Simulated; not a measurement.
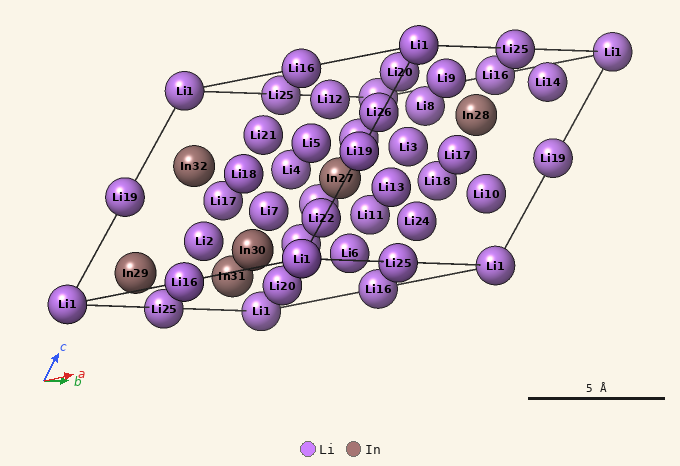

**Figure 1.** The input geometry (spheres-only view of the cell of the calculation, seen at an oblique angle; atoms are numbered from 1 in the order of the input).

# Field-gradient calculation of Li13In3 (part 1 of 2)

The run: field-gradient calculation of Li13In3 (Fd-3m, 32 atoms in the cell). Method and program: DFT, PBE, plane waves, PAW, no spin polarisation.

The structure derives from a Materials Project entry. Figures and captions count atoms from 1; the log counts them from 0 in places.

## Input
```yaml
crystal:
  lattice:
    - [0.0, 6.6078906907, 6.6078906907]
    - [6.6078906907, 0.0, 6.6078906907]
    - [6.6078906907, 6.6078906907, 0.0]
  atoms:
    - { symbol: Li, position: [0.0, 0.0, 0.0] }
    - { symbol: Li, position: [0.25, 0.25, 0.25] }
    - { symbol: Li, position: [0.625, 0.625, 0.625] }
    - { symbol: Li, position: [0.125, 0.625, 0.625] }
    - { symbol: Li, position: [0.625, 0.125, 0.625] }
    - { symbol: Li, position: [0.625, 0.625, 0.125] }
    - { symbol: Li, position: [0.36927176, 0.36927176, 0.36927176] }
    - { symbol: Li, position: [0.35781528, 0.88072824, 0.88072824] }
    - { symbol: Li, position: [0.88072824, 0.35781528, 0.88072824] }
    - { symbol: Li, position: [0.88072824, 0.88072824, 0.35781528] }
    - { symbol: Li, position: [0.36927176, 0.89218472, 0.36927176] }
    - { symbol: Li, position: [0.36927176, 0.36927176, 0.89218472] }
    - { symbol: Li, position: [0.89218472, 0.36927176, 0.36927176] }
    - { symbol: Li, position: [0.88072824, 0.88072824, 0.88072824] }
    - { symbol: Li, position: [0.25316137, 0.74683863, 0.25316137] }
    - { symbol: Li, position: [0.50316137, 0.99683863, 0.99683863] }
    - { symbol: Li, position: [0.99683863, 0.50316137, 0.50316137] }
    - { symbol: Li, position: [0.50316137, 0.99683863, 0.50316137] }
    - { symbol: Li, position: [0.99683863, 0.99683863, 0.50316137] }
    - { symbol: Li, position: [0.50316137, 0.50316137, 0.99683863] }
    - { symbol: Li, position: [0.25316137, 0.25316137, 0.74683863] }
    - { symbol: Li, position: [0.74683863, 0.25316137, 0.25316137] }
    - { symbol: Li, position: [0.25316137, 0.74683863, 0.74683863] }
    - { symbol: Li, position: [0.74683863, 0.74683863, 0.25316137] }
    - { symbol: Li, position: [0.99683863, 0.50316137, 0.99683863] }
    - { symbol: Li, position: [0.74683863, 0.25316137, 0.74683863] }
    - { symbol: In, position: [0.5, 0.5, 0.5] }
    - { symbol: In, position: [0.75, 0.75, 0.75] }
    - { symbol: In, position: [0.125, 0.125, 0.125] }
    - { symbol: In, position: [0.625, 0.125, 0.125] }
    - { symbol: In, position: [0.125, 0.625, 0.125] }
    - { symbol: In, position: [0.125, 0.125, 0.625] }
kpoints:
  mp_grid: { grid: [5, 5, 5] }
scf:
  occupations: { method: cold, width: 0.15 }
  convergence: { dr2_threshold: 0.0001 }
hamiltonian:
  xc: pbe
  pseudopotentials: { kind: paw }
output:
  forces: true
  stress: true
  populations: true
  efg:
    quadrupole_moments_barn: { Li: -0.0401, In: 0.772 }
    contact_densities: true
basis:
  ecutwfc: "29.4 Ry"
```

Launched with:
```bash
dft run input.yaml --threads 1 --pin off --max-ram 2560MiB --backend cpu --events-out ev --progress --plain --runs-dir out
```

## Log
```
Warning: basis.ecutwfc = 400.00737781602356 eV is below the records' recommended 420 eV, and the density's cutoff is lower with it unless basis.ecutrho_ratio is high enough to keep the records' density cutoff: compare with a run at a higher cutoff
Warning: scf.convergence.dr2_threshold = 1e-4 eV is looser than this run's default, which is 1e-7 eV or tighter. The error in the forces grows as the threshold's square root, so leave the key out unless less accurate forces are enough
Warning: output.stress: scf.convergence.dr2_threshold = 1e-4 eV is looser than the 3.2e-9 eV advised for a printed stress (1e-10 eV for each atom of the cell: 32). What an SCF threshold leaves in a stress goes as its square root, and in the free energy as the threshold itself, and one threshold admits the most on a small cell: of the crystals measured, under no hybrid functional and no lock of the moments, on runs that ended without the residual-converged pass, on stresses that held no estimate of that error, the worst erred by over 100 MPa in a component at 1e-7 eV an atom and by under 5 at 1e-10. Set scf.convergence.dr2_threshold to 3.2e-9 eV or tighter. The threshold is an SCF's pass mark: one that does not reach it within its budget of iterations ends unconverged, or closes short of it on a stop that the run arms, and scf.convergence.dr2_threshold's page says what that costs each kind of run
In: output.efg is read without spin–orbit coupling, which moves field gradients at and beside such atoms by some per cent and up to a factor of two; PAW files take it under magnetization.noncollinear and magnetization.spin_orbit
Engine: dft, aarch64-unknown-linux-gnu
Pseudopotentials: kind: paw
Pseudopotential: Li, paw, valence charge 3, recommended cutoff 420 eV (normal), Li.paw
Pseudopotential: In, paw, valence charge 13, recommended cutoff 420 eV (normal), In.paw
Functional definition: PBE
  parameter kappa = 0.804
  parameter beta = 0.06672455060314922
  exchange = pbe_x(kappa = kappa, mu = beta*pi^2/3)
  correlation = pbe_c(beta = beta)
Crystal: 32 atoms, lattice volume = 577.057 Å³
Basis set: ecut = 400.00737781602356 eV, 10489 PW (Γ), exchange–correlation on 128×128×128 points (8 copies of the dense FFT grid, shifted against one another)
Bands: 110, of which v1, the nominal top of the filled ones, is band 78 counted from 1 (77 counted from 0)
Symmetry: 48 space group operations
Space group: Fd-3m (ITA 227), of the structure as read, at distance tolerance 8.3e-5 Å
k-points: 10 of 125
Non-local potential: Li, projectors of the file, l = 0: 3, l = 1: 2, l = 2: 1
Non-local potential: In, projectors of the file, l = 0: 2, l = 1: 2, l = 2: 2, l = 3: 2
PAW form: soft (Blöchl's): semilocal exchange-correlation on the pseudo side does not see the compensation charge
PAW one-centre angular grid: Li, 110 points (default); XC on 64 Gauss nodes
PAW one-centre angular grid: In, 590 points (default); XC on 64 Gauss nodes
Initial density: superposition of atomic densities (neutral atoms: chi_scale 0, normalization atom), corrected by the library's trained network
Initial wavefunctions: pseudopotential atomic-orbital guess
Functional: x = pbe(κ = 0.804, μ = 0.2195149727645171), c = pbe(β = 0.06672455060314922)
SCF iter   1: F=—  HF=-38915.849647 eV  |F-HF|=—  |Δ(HF+E_count)|=         —  Δρ=2.14e-3  dr2=1.24e-1  ethr=1.77e-3  ⟨swp⟩=11.2  Hψ=6104  notcnv=0  defer=6
preconditioner: auto → Kerker (q_TF=auto, 2.194 Å⁻¹)  [metal: Δε(μ)=0.074 eV  Ē_g=12.234 eV  σ=0.150 eV  W_gap=0.34  n_scr=112 (ndim 8)  ℏωp=15.8 eV  f_vac=0.000  D(μ)=1.44/eV (n_scr^D=0)]
SCF iter   2: F=—  HF=-38915.832617 eV  |F-HF|=—  |Δ(HF+E_count)|=   1.70e-2  S|Δr|=    0.00e0  Δρ=1.39e-3  dr2=5.90e-2  ethr=7.92e-5  ⟨swp⟩=1.0  Hψ=1270  notcnv=0  defer=6
SCF iter   3: F=—  HF=-38915.821419 eV  |F-HF|=—  |Δ(HF+E_count)|=   1.12e-2  S|Δr|=    0.00e0  Δρ=8.51e-4  dr2=5.61e-3  ethr=3.78e-5  ⟨swp⟩=2.0  Hψ=1009  notcnv=0  defer=6
SCF iter   4: F=—  HF=-38915.819723 eV  |F-HF|=—  |Δ(HF+E_count)|=   1.70e-3  S|Δr|=    0.00e0  Δρ=3.40e-4  dr2=6.59e-4  ethr=3.60e-6  ⟨swp⟩=2.0  Hψ=1379  notcnv=0  defer=6
SCF iter   5: F=—  HF=-38915.819553 eV  |F-HF|=—  |Δ(HF+E_count)|=   1.70e-4  S|Δr|=    0.00e0  Δρ=1.67e-4  dr2=1.58e-4  ethr=4.23e-7  ⟨swp⟩=2.0  Hψ=1426  notcnv=0  defer=6
SCF iter   6: F=-38915.819471 eV  HF=-38915.819507 eV  |F-HF|=3.58e-5  |Δ(HF+E_count)|=   4.61e-5  S|Δr|=    0.00e0  Δρ=8.25e-5  dr2=3.72e-5  ethr=6.41e-8  ⟨swp⟩=11.7  Hψ=5910  notcnv=0
SCF 1 converged in 6 iterations: F = -38915.819471 eV  dr2 = 3.72e-5
  greatest PAW one-centre occupation: 1.000 electrons in one spin orbital (limit 2), on the Li atom at site 1 (counted from 0), in its partial waves of l = 0
SCF converged after 6 iterations
Stability not checked: this state was not tested for a lower state beside it, because cold or Methfessel-Paxton smearing, or corrected tetrahedra, fill the levels in a way that the test cannot read (fill_not_monotonic; see scf.lower_state_search)
Free energy (F): -38915.819471 eV
Harris-Foulkes:  -38915.819507 eV  (|F-HF|=3.58e-5)
Internal energy: -38915.868160 eV  (E = F + TS)
E sigma→0 (E₀):  -38915.835701 eV
Entropy (-TS):   0.048689 eV (1.522 meV/atom)
Fermi energy:    3.913273 eV
--- Per-component energies (eV) ---
  E_band       = -2731.007098
  E_kinetic    = 2022.268023
  E_local      = -11805.475138  (includes V_loc(G=0)·N_el)
  E_nonlocal   = 1329.387192
  E_hartree    = 4405.640147
  E_xc         = -1567.552771
  E_vxc        = -951.254448  (∫ρ·V_xc dr)
  E_paw        = -25467.552459  (= ΣΔE_a)
  E_vpaw       = -2137.871056  (= ΣTr[D̂ρ^β])
  E_aug_tail   = -0.001158  (compensation charges beyond the density's cutoff)
  E_ewald      = -7832.581996
  E_smearing   = 0.048689  (= −TS)
  E_closure    = 0.000000  (closes the sum)
  Σ components = -38915.819471   (vs F -38915.819471, Δ=0.00e0)
--- Forces (eV/Å), atoms counted from 1 ---
  atom   1  Li     0.00000000     0.00000000     0.00000000
  atom   2  Li     0.00000000    -0.00000000    -0.00000000
  atom   3  Li     0.00000000    -0.00000000     0.00000000
  atom   4  Li     0.00000000    -0.00000000    -0.00000000
  atom   5  Li     0.00000000    -0.00000000    -0.00000000
  atom   6  Li     0.00000000    -0.00000000    -0.00000000
  atom   7  Li     0.00841971     0.00841971     0.00841971
  atom   8  Li    -0.00841971     0.00841971     0.00841971
  atom   9  Li     0.00841971    -0.00841971     0.00841971
  atom  10  Li     0.00841971     0.00841971    -0.00841971
  atom  11  Li    -0.00841971     0.00841971    -0.00841971
  atom  12  Li    -0.00841971    -0.00841971     0.00841971
  atom  13  Li     0.00841971    -0.00841971    -0.00841971
  atom  14  Li    -0.00841971    -0.00841971    -0.00841971
  atom  15  Li    -0.00000000     0.00294538    -0.00000000
  atom  16  Li    -0.00294538    -0.00000000    -0.00000000
  atom  17  Li     0.00294538    -0.00000000    -0.00000000
  atom  18  Li     0.00000000     0.00294538     0.00000000
  atom  19  Li     0.00000000    -0.00000000    -0.00294538
  atom  20  Li     0.00000000     0.00000000     0.00294538
  atom  21  Li     0.00000000     0.00000000     0.00294538
  atom  22  Li     0.00294538    -0.00000000     0.00000000
  atom  23  Li    -0.00294538     0.00000000     0.00000000
  atom  24  Li    -0.00000000     0.00000000    -0.00294538
  atom  25  Li     0.00000000    -0.00294538     0.00000000
  atom  26  Li    -0.00000000    -0.00294538    -0.00000000
  atom  27  In    -0.00000000     0.00000000     0.00000000
  atom  28  In    -0.00000000    -0.00000000     0.00000000
  atom  29  In     0.00000000    -0.00000000     0.00000000
  atom  30  In     0.00000000    -0.00000000     0.00000000
  atom  31  In     0.00000000    -0.00000000     0.00000000
  atom  32  In     0.00000000    -0.00000000    -0.00000000
  max |Σ_I F_I| component: 1.29e-17 eV/Å
--- Stress (GPa, compression-positive) ---
        0.308046       0.000000       0.000000
       -0.000000       0.308046      -0.000000
        0.000000       0.000000       0.308046
  P = ⅓ Tr σ = 0.3080 GPa (3.080 kbar)
```

Run time: the run behind this (32 atoms in its input) needed 83 s on one thread of Arm Neoverse V1. The host was shared, so the time is rough. The program was a development build.
